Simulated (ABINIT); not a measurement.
## Run report: SnSe2, dielectric calculation (part 1 of 3)

- system: SnSe2 (P-3m1, 3 atoms in the cell)
- method: Kohn-Sham DFT of a periodic cell, PBE, PseudoDojo NC SR PBE v0.4.1 standard, no spin polarisation (ABINIT 10.8.3)

The structure derives from an entry of the Crystallography Open Database.

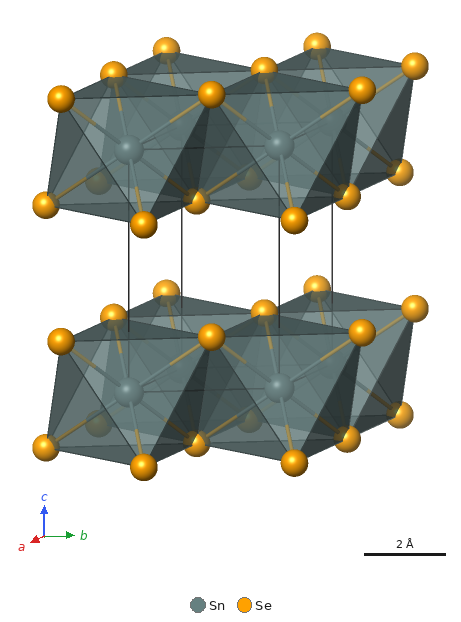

Fig. 1: The structure as given in the input (polyhedral view of the cell of the calculation, seen slightly off an axis; polyhedra are completed across the faces of the cell). An atom can appear more than once, as a periodic image.

**Results in brief**

| quantity | value |
| --- | --- |
| outcome | converged |
| space group (tolerance 0.01 Å) | P-3m1 (164) |
| electrons treated | 46 |
| free energy | −8743.3303 eV |
| Fermi energy | 3.723 eV |
| pressure | 5.64 GPa |
| largest force (length of the vector) | 0.806 eV/Å |
| ε∞ (xx, yy, zz) | 12.35, 12.35, 8.42 |
| Born charges (mean of the diagonal) | Sn1 (4.12 e); Se2, Se3 (−2.06 e) |
| hardware | 4 threads of Intel Xeon (Granite Rapids), 192 GiB of memory available, shared host |

**Notes**

The settings depart from the standard set-up of this series, which can bear on the numbers. Points of doubt noted for this run: k mesh coarse for field response.

**Input**
```
# Datasets
ndtset 3

# Pseudopotentials
pp_dirpath "./"
pseudos "Sn.upf, Se.upf"

# Structure
acell 7.2017462609 7.2017462609 11.5953595007
rprim
     1.0000000000     0.0000000000     0.0000000000
    -0.5000000000     0.8660254038     0.0000000000
     0.0000000000     0.0000000000     1.0000000000
ntypat 2
znucl 50 34
natom 3
typat 1 2 2
xred
            0.0            0.0            0.0
            2/3            1/3   0.7510000000
            1/3            2/3   0.2490000000

# Plane-wave basis
ecut 40.0

# k points
ngkpt 6 6 4
nshiftk 1
shiftk 0.0 0.0 0.5

# Exchange and correlation
ixc 11

# Bands and occupations
nband 23
occopt 1

# SCF cycle
nstep 80
diemac 6.0

# Output
prteig 0
prtebands 0
prtwf 0
prtden 0
prtpot 0

# Dataset 1: ground state
kptopt1 1
tolvrs1 1.0e-15
prtwf1 1

# Dataset 2: derivatives of the wave functions by k
iscf2 -3
rfelfd2 2
rfdir2 1 1 1
getwfk2 1
kptopt2 2
nqpt2 1
qpt2 0.0 0.0 0.0
tolwfr2 1.0e-18
prtwf2 1

# Dataset 3: response at q = 0 to electric field
rfelfd3 3
rfdir3 1 1 1
getwfk3 1
getddk3 2
kptopt3 2
nqpt3 1
qpt3 0.0 0.0 0.0
tolvrs3 1.0e-8
```

**File mrgddb.in**
```
merged_DDB
SnSe2
2
runo_DS1_DDB
runo_DS3_DDB
```

**File anaddb.abi**
```
ddb_filepath "merged_DDB"
output_file "anaddb.abo"
outdata_prefix "ana"
asr 2
chneut 1
dipdip 1
dieflag 2
enunit 0
```

Run as:
```bash
mpirun --bind-to none -np 4 abinit run.abi > log 2>&1
mrgddb < mrgddb.in > mrgddb.log 2>&1
anaddb anaddb.abi > anaddb.log 2>&1
```

**What the program printed**
```
.Version 10.8.3 of ABINIT
 DATASET    1 : space group P-3 m 1 (#164); Bravais hP (primitive hexag.)
================================================================================
 Values of the parameters that define the memory need for DATASET  1.
     intxc =       0    ionmov =       0      iscf =       7    lmnmax =       6
     lnmax =       6     mgfft =      72  mpssoang =       3    mqgrid =    3302
     natom =       3  nloc_mem =       1    nspden =       1   nspinor =       1
    nsppol =       1      nsym =      12    n1xccc =    2501    ntypat =       2
    occopt =       1   xclevel =       2
       mpw =        6312          nfft =      145800          nkpt =          20
================================================================================
================================================================================

 DATASET    2 : space group P-3 m 1 (#164); Bravais hP (primitive hexag.)
================================================================================
 Values of the parameters that define the memory need for DATASET  2 (RF).
     intxc =       0      iscf =      -3    lmnmax =       6     lnmax =       6
     mgfft =      72  mpssoang =       3    mqgrid =    3302     natom =       3
  nloc_mem =       1    nspden =       1   nspinor =       1    nsppol =       1
      nsym =      12    n1xccc =    2501    ntypat =       2    occopt =       1
   xclevel =       2
      nfft =      145800          nkpt =          72
================================================================================
================================================================================

 DATASET    3 : space group P-3 m 1 (#164); Bravais hP (primitive hexag.)
================================================================================
 Values of the parameters that define the memory need for DATASET  3 (RF).
     intxc =       0      iscf =       7    lmnmax =       6     lnmax =       6
     mgfft =      72  mpssoang =       3    mqgrid =    3302     natom =       3
  nloc_mem =       1    nspden =       1   nspinor =       1    nsppol =       1
      nsym =      12    n1xccc =    2501    ntypat =       2    occopt =       1
   xclevel =       2
      nfft =      145800          nkpt =          72
================================================================================
================================================================================

--------------------------------------------------------------------------------
------------- Echo of variables that govern the present computation ------------
--------------------------------------------------------------------------------
 -outvars: echo values of preprocessed input variables --------
            acell      7.2017462609E+00  7.2017462609E+00  1.1595359501E+01 Bohr
              amu      1.18710000E+02  7.89600000E+01
           diemac      6.00000000E+00
             ecut      4.00000000E+01 Hartree
           getddk1          0
           getddk2          0
           getddk3          2
           getwfk1          0
           getwfk2          1
           getwfk3          1
             iscf1          7
             iscf2         -3
             iscf3          7
              ixc          11
           jdtset        1    2    3
                       outvar_i_n : Printing only first  50 k-points.
           kptopt1          1
           kptopt2          2
           kptopt3          2
         kptrlatt        6    0    0      0    6    0      0    0    4
          kptrlen      4.32104776E+01
            natom           3
            nband1         23
            nband2         23
            nband3         23
           ndtset           3
            ngfft          45      45      72
             nkpt1         20
             nkpt2         72
             nkpt3         72
             nqpt1          0
             nqpt2          1
             nqpt3          1
            nstep          80
             nsym          12
           ntypat           2
        optdriver1          0
        optdriver2          1
        optdriver3          1
           prtden           0
        prtebands           0
           prteig           0
            prtwf1          1
            prtwf2          1
            prtwf3          0
           rfelfd1          0
           rfelfd2          2
           rfelfd3          3
            rprim      1.0000000000E+00  0.0000000000E+00  0.0000000000E+00
                      -5.0000000000E-01  8.6602540380E-01  0.0000000000E+00
                       0.0000000000E+00  0.0000000000E+00  1.0000000000E+00
           shiftk      0.00000000E+00  0.00000000E+00  5.00000000E-01
          spgroup         164
           tolvrs1     1.00000000E-15
           tolvrs2     0.00000000E+00
           tolvrs3     1.00000000E-08
           tolwfr1     0.00000000E+00
           tolwfr2     1.00000000E-18
           tolwfr3     0.00000000E+00
            typat      1  2  2
                       outvars : Printing only first  50 k-points.
           xangst      0.0000000000E+00  0.0000000000E+00  0.0000000000E+00
                       1.9054999987E+00  1.1001409372E+00  4.6081359969E+00
                      -7.0517665732E-17  2.2002818744E+00  1.5278639990E+00
            xcart      0.0000000000E+00  0.0000000000E+00  0.0000000000E+00
                       3.6008731304E+00  2.0789650712E+00  8.7081149850E+00
                      -1.3325907527E-16  4.1579301424E+00  2.8872445157E+00
             xred      0.0000000000E+00  0.0000000000E+00  0.0000000000E+00
                       6.6666666667E-01  3.3333333333E-01  7.5100000000E-01
                       3.3333333333E-01  6.6666666667E-01  2.4900000000E-01
            znucl       50.00000   34.00000

================================================================================

 chkinp: Checking input parameters for consistency, jdtset=   1.

 chkinp: Checking input parameters for consistency, jdtset=   2.

 chkinp: Checking input parameters for consistency, jdtset=   3.

================================================================================
== DATASET  1 ==================================================================

--- !DatasetInfo
iteration_state: {dtset: 1, }
dimensions: {natom: 3, nkpt: 20, mband: 23, nsppol: 1, nspinor: 1, nspden: 1, mpw: 6312, }
cutoff_energies: {ecut:  40.0, pawecutdg:  -1.0, }
electrons: {nelect:   4.60000000E+01, charge:   0.00000000E+00, occopt:   1.00000000E+00, tsmear:   1.00000000E-02, }
meta: {optdriver: 0, ionmov: 0, optcell: 0, iscf: 7, paral_kgb: 0, }
...

 Exchange-correlation functional for the present dataset will be:
  GGA: Perdew-Burke-Ernzerhof functional - ixc=11
  J.P.Perdew, K.Burke, M.Ernzerhof, PRL 77, 3865 (1996)

 Real(R)+Recip(G) space primitive vectors, cartesian coordinates (Bohr,Bohr^-1):
 R(1)=  7.2017463  0.0000000  0.0000000  G(1)=  0.1388552  0.0801681  0.0000000
 R(2)= -3.6008731  6.2368952  0.0000000  G(2)=  0.0000000  0.1603362  0.0000000
 R(3)=  0.0000000  0.0000000 11.5953595  G(3)=  0.0000000  0.0000000  0.0862414
 Unit cell volume ucvol=  5.2082339E+02 bohr^3
 Angles (23,13,12)=  9.00000000E+01  9.00000000E+01  1.20000000E+02 degrees

 getcut: wavevector=  0.0000  0.0000  0.0000  ngfft=  45  45  72
         ecut(hartree)=     40.000   => boxcut(ratio)=   2.14595

--- Pseudopotential description ------------------------------------------------
- pspini: atom type   1  psp file is ./Sn.upf
  50.00000  14.00000  171031                  znucl, zion, pspdat
12 -101130 2 -1 1628                          pspcod,pspxc,lmax,lloc,mmax
     nproj     2     2     2

- pspini: atom type   2  psp file is ./Se.upf
  34.00000  16.00000  171031                  znucl, zion, pspdat
12 -101130 2 -1 1214                          pspcod,pspxc,lmax,lloc,mmax
     nproj     2     2     2

   4.21900967E+03                                ecore*ucvol(ha*bohr**3)
--------------------------------------------------------------------------------

================================================================================

--- !BeginCycle
iteration_state: {dtset: 1, }
solver: {iscf: 7, nstep: 80, nline: 4, wfoptalg: 0, }
tolerances: {tolvrs: 1.00E-15, }
...

     iter   Etot(hartree)      deltaE(h)  residm     vres2
 ETOT  1  -315.77593782821    -3.158E+02 1.360E+00 6.903E+02
 ETOT  2  -321.18200044351    -5.406E+00 1.423E-01 7.736E+02
 ETOT  3  -321.29095590327    -1.090E-01 3.557E-02 1.650E+02
 ETOT  4  -321.30669283426    -1.574E-02 1.501E-03 3.523E+01
 ETOT  5  -321.31141505515    -4.722E-03 6.672E-05 5.390E-01
 ETOT  6  -321.31145766998    -4.261E-05 4.818E-06 2.418E-02
 ETOT  7  -321.31146203834    -4.368E-06 7.628E-07 8.581E-04
 ETOT  8  -321.31146222482    -1.865E-07 9.765E-08 3.840E-05
 ETOT  9  -321.31146223738    -1.256E-08 1.845E-08 1.936E-05
 ETOT 10  -321.31146224100    -3.621E-09 2.805E-09 1.034E-07
 ETOT 11  -321.31146224121    -2.068E-10 5.826E-10 6.828E-09
 ETOT 12  -321.31146224123    -2.137E-11 8.281E-11 6.253E-10
 ETOT 13  -321.31146224124    -9.834E-12 1.941E-11 2.407E-11
 ETOT 14  -321.31146224125    -6.423E-12 2.620E-12 4.015E-12
 ETOT 15  -321.31146224124     6.253E-12 6.312E-13 2.189E-13
 ETOT 16  -321.31146224124     7.958E-13 8.355E-14 1.076E-14
 ETOT 17  -321.31146224124    -2.046E-12 2.040E-14 1.290E-14
 ETOT 18  -321.31146224124     9.663E-13 2.678E-15 3.248E-16

 At SCF step   18       vres2   =  3.25E-16 < tolvrs=  1.00E-15 =>converged.

 Cartesian components of stress tensor (hartree/bohr^3)
  sigma(1 1)= -1.78145993E-04  sigma(3 2)=  0.00000000E+00
  sigma(2 2)= -1.78145993E-04  sigma(3 1)=  0.00000000E+00
  sigma(3 3)= -2.18730582E-04  sigma(2 1)=  0.00000000E+00
```
